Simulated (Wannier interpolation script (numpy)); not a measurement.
# ZrRh: spin Hall effect against filling

ZrRh in the cubic space group Pm3̄m, with a = 3.255 Å. The run is a PBE calculation with spin–orbit coupling in Quantum ESPRESSO; Wannier functions (4 × 4 × 4 k-points) carry it to the 96 × 96 × 96 points of the sum, with Fermi occupations at 300 K. Here σ^z_xy means spin along z carried along x by a field along y, in units of (ħ/e) S/cm; papers that use ħ/2e print twice the number. In this cubic crystal one number holds for every such set of perpendicular axes, up to the sign.

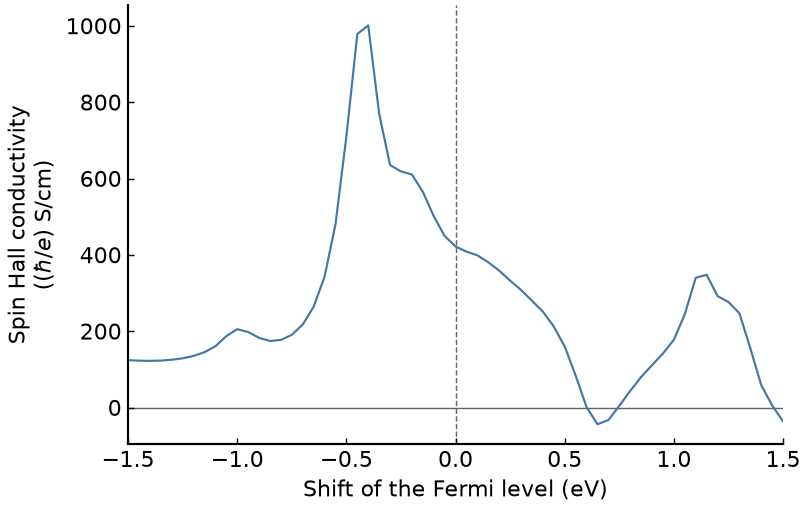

At the Fermi level the spin Hall conductivity is 422 (ħ/e) S/cm. Within 0.1 eV to either side it lies between 399 and 502 (ħ/e) S/cm. The sign changes at about +0.60, +0.75 and +1.45 eV. The curve lies farthest from zero at −0.40 eV, with 1000 (ħ/e) S/cm. Other potentials or Wannier functions can move such values by a tenth or more. Small kinks in the curve can come from the finite mesh. The shift moves the filling alone; the bands stay those of the pure crystal. Impurity scattering (skew scattering, side jump) isn't included. Whether ZrRh has this structure at room temperature isn't tested here.

Wall times in the study that this comes from, which may hold more runs than are used here (PBE, spin-orbit, ZrRh, 2 atoms, cutoff 1020.4 eV), on shared hosts:

| program | run | k-mesh | hardware | wall time |
| --- | --- | --- | --- | --- |
| Quantum ESPRESSO's pw.x | SCF | 7×7×7 | 4 MPI ranks of AMD EPYC 9R14 (Zen 4) | 12 s |
| Quantum ESPRESSO's pw.x | states at fixed density | 4×4×4 | 4 MPI ranks of AMD EPYC 9R14 (Zen 4) | 44 s |
| Wannier interpolation script | sums over meshes up to 96×96×96 | 4×4×4 | 4 threads of AMD EPYC 9R14 (Zen 4) | 39 s |

Each time is that of one step. Some steps read the files of earlier runs, which need not all be listed here.
